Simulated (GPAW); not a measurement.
# Real and imaginary parts of ε for Si

Si in the cubic space group Fd3̄m, a = 5.427 Å. GPAW computed the response with PBE, with local fields in the random-phase approximation (RPA), on a mesh of 16 × 16 × 16 k-points, with Lorentzian lines of 0.20 eV full width, widened afterwards by a Gaussian of 0.38 eV to dampen the ripples of the k-mesh.

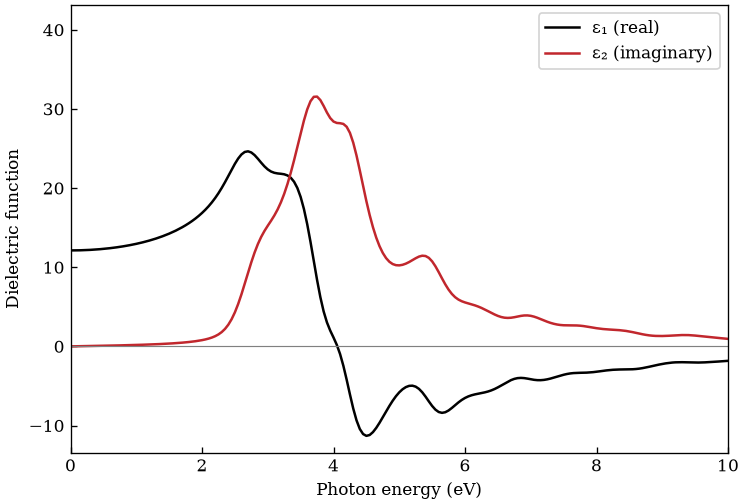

The curve of ε₁ starts from ε∞ = 12.11, which gives a refractive index of 3.48 for light well below the gap. ε₂ is largest at 3.8 eV, where it reaches 31.6. ε₁ turns negative at 4.1 eV. The smallest vertical gap on the mesh is 2.56 eV.

Weak waves in the curves can still stem from the k-mesh. Excitons are missing, so measured absorption is stronger near its onset. The smallest gap of all, 0.57 eV on the mesh, is indirect; the weak absorption that sets in there needs phonons and is missing here. PBE as a rule gives too small gaps, so direct absorption probably starts at a higher energy in the real crystal.

The crystal structure behind this run, an ordinary form of Si, was measured under non-ambient conditions.

Wall times in the study that this comes from, which may hold more runs than are used here (GPAW, PBE, Si, 2 atoms, cutoff 450 eV), all on 1 thread of Arm Neoverse V2, shared host:

| run | k-mesh | local-field cutoff | wall time |
| --- | --- | --- | --- |
| SCF | 7×7×7 | – | 2.5 s |
| states at fixed density | 16×16×16 | – | 43 s |
| dielectric function | 16×16×16 | 60 eV | 6.2 s |

Each time is that of one step. Some steps read the files of earlier runs, which need not all be listed here.
